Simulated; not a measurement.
Run report: GeSiH₄SF₂, single-point calculation

System: GeSiH₄SF₂, multiplicity 3, SMILES F[Si](F)(S)[GeH3].
Method: UKS B3LYP5/def2-mTZVPP.

The geometry comes from this level: PBE0-D4/def2-TZVP.

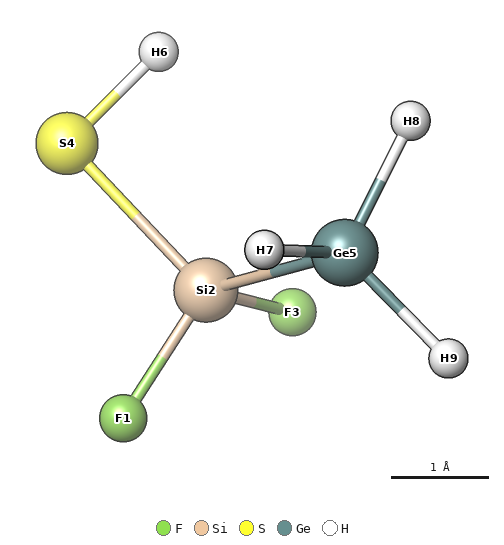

Fig. 1: The input geometry (ball-and-stick view, seen at a tilt; atoms are numbered from 1 in the order of the input). Sticks mark near contacts.

Input file
```yaml
crystal:
  periodic: [false, false, false]
  atoms:
    - {symbol: F, position_ang: [1.019756, -1.825136, -1.056507]}
    - {symbol: Si, position_ang: [0.866067, -0.364890, -0.447744]}
    - {symbol: F, position_ang: [2.144761, -0.108311, 0.463918]}
    - {symbol: S, position_ang: [0.880993, 0.922433, -2.128895]}
    - {symbol: Ge, position_ang: [-1.072471, -0.208854, 0.912019]}
    - {symbol: H, position_ang: [0.731418, 2.016901, -1.361392]}
    - {symbol: H, position_ang: [-2.298738, -0.641363, 0.098264]}
    - {symbol: H, position_ang: [-1.246386, 1.255482, 1.343524]}
    - {symbol: H, position_ang: [-0.936799, -1.092563, 2.159514]}
basis:
  gaussian: {orbitals: def2-mTZVPP}
magnetization: {spin_polarized: true, initial_magnetization: 2}
hamiltonian: {xc: {name: B3LYP5}}
```

Machine: 4 threads of Arm Neoverse V2, 23 GiB of memory available, shared host.

Command:
```bash
dft run in.yaml --threads 4 --pin off --events-out ev --progress --plain --max-ram 10444MiB
```

The program's output
```
Functional definition: B3LYP5
  name "B3LYP5"
  cite "Stephens, Devlin, Chabalowski & Frisch, J. Phys. Chem. 98, 11623 (1994) doi:10.1021/j100096a001"
  cite "Becke, Phys. Rev. A 38, 3098 (1988) doi:10.1103/PhysRevA.38.3098"
  cite "Lee, Yang & Parr, Phys. Rev. B 37, 785 (1988) doi:10.1103/PhysRevB.37.785"
  cite "Vosko, Wilk & Nusair, Can. J. Phys. 58, 1200 (1980) doi:10.1139/p80-159"
  parameter a0 = 0.2
  parameter ax = 0.72
  parameter ac = 0.81
  exchange = (1 - a0 - ax)*slater_x + ax*b88_x + a0*exact_x
  correlation = (1 - ac)*vwn5_c + ac*lyp_c
1445 factors; integrals over basis functions are off by at most 1.1e-3 eV
mean field evaluation 1: about -80720.8981 eV, gradient 3.6e1 eV
mean field evaluation 2: about -80704.6509 eV, gradient 7.5e1 eV
mean field evaluation 4: about -80724.3279 eV, gradient 8.0e0 eV
mean field evaluation 8: about -80724.8466 eV, gradient 1.1e0 eV
mean field evaluation 16: about -80724.8634 eV, gradient 4.6e-2 eV
mean field evaluation 32: about -80724.8635 eV, gradient 4.4e-4 eV
mean field evaluation 64: about -80724.7886 eV, gradient 1.0e0 eV
mean field -80724.86346478 eV, -2966.5840150529 hartree, gradient 5.0e-6 eV, S^2 2.006627; 7 other end points of the search recorded, 0 dependent functions left out
reference -80724.86373700 eV, -2966.5840250570 hartree; 43, 41 occupied and 115, 117 virtual orbitals, 1445 factors
Total energy: -80724.86373700 eV, -2966.5840250570 hartree
```

Summary

| quantity | value |
| --- | --- |
| outcome | converged |
| total energy | −80724.8637 eV |
| ⟨S²⟩ | 2.007 |
| SCF solution under orbital rotations | stable |
| wall time | 14 s (CPU time 54 s) |
| peak memory | 0.67 GiB |
